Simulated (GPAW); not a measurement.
## A GW run on Te2Mo in GPAW, with inputs changed

What do changed inputs do to GW on Te2Mo?

Method: PBE and many-body steps on it, plane waves, in GPAW 26.7.0.

## Step 1: Set-up

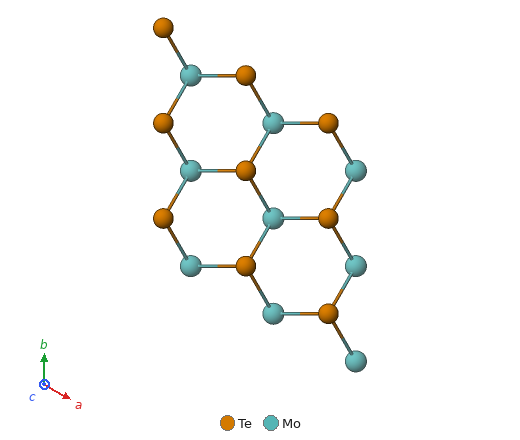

The cell as given, from above (tellurium orange, molybdenum teal). 3×3×1 cells are drawn.

The cell holds 3 atoms: 2 Te and 1 Mo. Cell: a = 3.518 Å, b = 3.518 Å, c = 14.600 Å, α = 90.0°, β = 90.0°, γ = 120.0°. It derives from Te2Mo. Vacuum lies along c.

Structure file:

```xyz
3
Lattice="3.5182 0.0000 0.0000 -1.7591 3.0469 0.0000 0.0000 0.0000 14.6000" Properties=species:S:1:pos:R:3
Te    0.0000    2.0312    5.4974
Te    0.0000    2.0312    9.1026
Mo    1.7591    1.0156    7.3000
```

 Spin-orbit coupling is left out unless a step names it.

## Step 2: Base

This step: GPAW 26.7.0; G0W0 on PBE, plane waves, PAW.

G0W0 replaces the xc potential by the self-energy, built once from these orbitals. Only a window of levels is corrected, while the sums run over the empty bands that the input names.

run.py

```python
import json
import numpy as np
from gpaw.mpi import world
from gpaw.response.g0w0 import G0W0

gw = G0W0('full.gpw',
    filename='gw',
    kpts=[0, 9],
    bands=(11, 15),
    ecut=24,
    nbands=41,
    truncation='2D',
    integrate_gamma='sphere',
    q0_correction=True,
    frequencies={'type': 'nonlinear', 'domega0': 0.15, 'omega2': 15.0},
    eta=0.1,
    nblocksmax=True)
gw.calculate()
res = {mode: {k: v for k, v in r.items() if k != 'sigma_eskwn'}
       for mode, r in gw.all_results.items()}

if world.rank == 0:
    with open('result.json', 'w') as f:
        json.dump(res, f, default=lambda x: x.tolist())
```

The run is started by

```
$ mpirun -n 4 gpaw python run.py
```

Numbers of over 12 decimals in the logs are rounded to 6 here.

The log of the run:

```text
Using integrator: PointIntegrator
NonLinearFrequencyDescriptor(from 0.000 to 79.704 eV, 167 points)
Nonperiodic BCs:  [False False  True]
Using integrator: PointIntegrator
NonLinearFrequencyDescriptor(from 0.000 to 79.704 eV, 167 points)
Nonperiodic BCs:  [False False  True]
Applying analytical 2D correction to W:
    Evaluating Gamma point contribution to W on a 13x13x1 grid
  ___  _ _ _
 |   || | | |
 | | || | | |
 |__ ||_____|
 |___|

BZ k-points: Symmetries present (total): 12

  [... matrices ...]
144 k-points: 12 x 12 x 1 Monkhorst-Pack grid + [1/24,1/24,0.000000]
19 k-points in the irreducible part of the Brillouin zone
       k-points in crystal coordinates                weights
   0:    -0.00000000   -0.00000000    0.00000000          1/144
   1:     0.08333333   -0.00000000    0.00000000          6/144
   2:     0.16666667   -0.08333333    0.00000000          6/144
   3:     0.16666667   -0.00000000    0.00000000          6/144
   4:     0.25000000   -0.08333333    0.00000000         12/144
   5:     0.25000000   -0.00000000    0.00000000          6/144
   6:     0.33333333   -0.16666667    0.00000000          6/144
   7:     0.33333333   -0.08333333    0.00000000         12/144
   8:     0.33333333   -0.00000000    0.00000000          6/144
   9:     0.33333333    0.33333333    0.00000000          2/144
          ...
  18:     0.50000000    0.50000000    0.00000000          3/144

Distributing spins, k-points and bands (1 x 2 x 4) over 1 process
Number of blocks: 4

Quasi particle states:
k-points (IBZ indices): [0, 9]
Band range: (11, 15)
  [... matrices ...]
Computational parameters:
Plane wave cut-off: 24 eV
Number of bands: 41
Coulomb cutoff: 2D
Broadening: 0.1 eV

fxc modes: GW
Kernel: RPA
Using full-frequency real axis integration
Summing all q:

Calculating screened Coulomb potential
2D Coulomb truncation
NonLinearFrequencyDescriptor(from 0.000 to 79.704 eV, 167 points)
Removing empty qpoint cache files...

Calculating chi0 body with:
    Ground state adapter containing:
    Number of spins: 1
    Number of kpoints: 144
    Number of irreducible kpoints: 19
    Number of completely occupied states: 13
    Number of partially occupied states: 13
    Occupied states memory: 4.62744140625 M / cpu

    Linear response parametrization:
    q_c: [-2.0816681711721685e-17, -2.0816681711721685e-17, 0.0]
    Number of frequency points: 167
    Planewave cutoff: 24.0
    Number of bands: 41
    Number of planewaves: 53
    Broadening (eta): 0.1
    comm.size: 4
    kncomm.size: 1
    blockcomm.size: 4

    Memory estimate of potentially large arrays:
        chi0_wGG: 1.789486 M / cpu
Integrating chi0 body.

Symmetries of q_c:
    Direct symmetries (Uq -> q): 12
    Indirect symmetries (TUq -> q): 12
In total 24 allowed symmetries.

  [... matrices ...]
19 groups of equivalent kpoints. 86.805556% reduction.

Integral kind: spectral function
Integrating chi0 head and wings.

Symmetries of q_c:
    Direct symmetries (Uq -> q): 12
    Indirect symmetries (TUq -> q): 12
In total 24 allowed symmetries.

  [... matrices ...]
19 groups of equivalent kpoints. 86.805556% reduction.

Integral kind: spectral function wings

Calculating chi0 body with:
    Ground state adapter containing:
    Number of spins: 1
    Number of kpoints: 144
    Number of irreducible kpoints: 19
    Number of completely occupied states: 13
    Number of partially occupied states: 13
[... the further q-points ...]

Results:
f:      Occupation numbers
eps:     KS-eigenvalues [eV]
vxc:     KS vxc [eV]
exx:     Exact exchange [eV]
sigma:   Self-energies [eV]
dsigma:  Self-energy derivatives
Z:       Renormalization factors
qp:      QP-energies [eV]

k-point 0 (0): (-0.000, -0.000, 0.000)                GW
band       f     eps     vxc     exx   sigma  dsigma       Z      qp
                                                                   GW
  11   1.000   0.426 -18.822 -19.672   2.086  -0.388   0.720   1.316
  12   1.000   0.766 -16.952 -17.792   1.815  -0.403   0.713   1.460
  13   0.000   4.444 -16.804 -12.510  -2.262  -0.399   0.715   5.896
  14   0.000   4.444 -16.804 -12.510  -2.262  -0.399   0.715   5.896

k-point 1 (9): (0.333, 0.333, 0.000)                GW
band       f     eps     vxc     exx   sigma  dsigma       Z      qp
                                                                   GW
  11   1.000  -0.455 -16.173 -18.307   2.797  -0.428   0.700   0.009
  12   1.000   1.274 -18.084 -18.176   1.324  -0.400   0.714   2.154
  13   0.000   2.406 -19.676 -15.432  -2.007  -0.405   0.712   3.997
  14   0.000   3.150 -17.187 -12.866  -2.346  -0.384   0.723   4.578
```

The job ended after 2.4 min (4 MPI ranks of Arm Neoverse V1, shared host; peak memory 2.5 GiB; 9.8 min of CPU time).

This step gave:

| Item | Value |
| --- | --- |
| G0W0 gap on the points computed | 1.843 eV |
| least direct G0W0 gap on the computed points | 1.843 eV |
| Z at the valence top | 0.7142 |
| Z at the conduction bottom | 0.7117 |
| starting gap on the mesh | 1.131 eV |
| k of the valence top | 0.3333, 0.3333, 0 |
| k of the conduction bottom | 0.3333, 0.3333, 0 |

The gap on the mesh goes from 1.13 eV to 1.84 eV, a correction of +0.71 eV.

## Step 3: Point outside the list

run.py: that of step 2 with these lines changed.

```diff
@@ -7,6 +7,6 @@
     filename='gw',
-    kpts=[0, 9],
+    kpts=[24],
     bands=(11, 15),
-    ecut=24,
-    nbands=41,
+    ecut=32,
+    nbands=64,
     truncation='2D',
```

The run is started by

```
$ mpirun -n 4 gpaw python run.py
```

The log of the run:

```text
Using integrator: PointIntegrator
NonLinearFrequencyDescriptor(from 0.000 to 87.934 eV, 172 points)
Nonperiodic BCs:  [False False  True]
Using integrator: PointIntegrator
NonLinearFrequencyDescriptor(from 0.000 to 87.934 eV, 172 points)
Nonperiodic BCs:  [False False  True]
Applying analytical 2D correction to W:
    Evaluating Gamma point contribution to W on a 13x13x1 grid
  ___  _ _ _
 |   || | | |
 | | || | | |
 |__ ||_____|
 |___|

--- the script ended with ---
IndexError: index 24 is out of bounds for axis 0 with size 19
```

Run time: 13 s. Hardware: 4 MPI ranks; peak memory 0.89 GiB.

The run stopped with an error after 13 s.

The program's words: IndexError: index 24 is out of bounds for axis 0 with size 19

The fault put into this input: point outside the list.

## Step 4: Side by side

Times are wall times on 4 MPI ranks of Arm Neoverse V1, shared host, good to a factor of about two.

| run | mesh | bands | screening cutoff (eV) | DFT gap (eV) | gap on the mesh (eV) | direct (eV) | time |
| --- | --- | --- | --- | --- | --- | --- | --- |
| base | 12×12×1 | 41 | 24 | 1.131 | 1.843 | 1.843 | 2.4 min |

## Step 5: What came out

| Property | Result |
| --- | --- |
| base | 1.843 eV |
| known limits | not at the basis limit; no spin-orbit coupling |

**Reading.** Bands and cutoff are finite, so the gap is not at the basis limit. The miss can reach some tenths of an eV and take either sign; the mesh is an error of its own. These stock PAW sets were not made for GW; the filled d or f shell of Te lies in the frozen core, which bears on start and correction. In the G0W0 run levels were corrected at 2 k points alone, so a gap called «on the mesh» is the least over those, and an edge elsewhere would be missed. Mesh or cutoff lie under what a gap needs, so these runs test behaviour and cost; their gaps are not to be quoted. The many-body steps are scalar-relativistic: spin-orbit coupling is not in them.

[Paths, hosts, dates, memory and timing lines, banners, echoed tables and standing remarks are left out of the program output.]

[Logs are printed without paths, hosts, clocks, repeated set-up lines and the standing remarks that a program may print on its own settings, such as how far it seeks lower states.]

[Runs of the session that timed out or met a known fault of the program may be left out.]

[Hosts, paths, dates, database ids (printed as entryN), source tags and the programs' standing remarks are cut or masked in the printed files.]
